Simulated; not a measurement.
# CaZnF₄: crystal structure

CaZnF₄ in the tetragonal space group I4₁/a, with a = 5.251 Å and c = 10.986 Å. The picture shows the structure after relaxing cell and atoms with PBEsol.

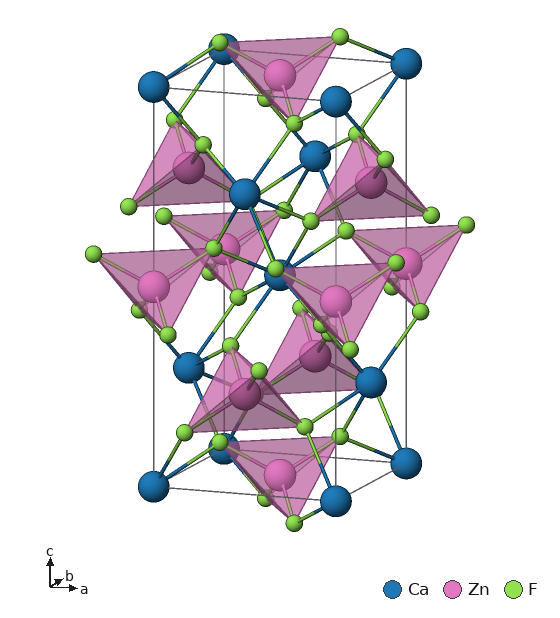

The Zn atoms sit inside the shaded polyhedra. The frame is the conventional cell. Atoms beyond the cell are drawn where they complete the neighbours of those inside.

Each Ca has eight F neighbours, 2.32–2.36 Å away. Each Zn has four F neighbours, 1.93 Å away, at the corners of a distorted tetrahedron. No two ZnF₄ tetrahedra have an atom in common. Each F is bound to two Ca and one Zn. Taken together, the bonds run through the whole crystal in three dimensions.

The conventional cell holds 4 formula units in 302.9 Å³, which makes a density of 3.98 g/cm³.

Run time: 30 s on 4 threads of Arm Neoverse V1, shared host (cell relaxation, PBEsol, CaZnF4, 12 atoms, k-mesh 7×7×7, cutoff 420 eV).
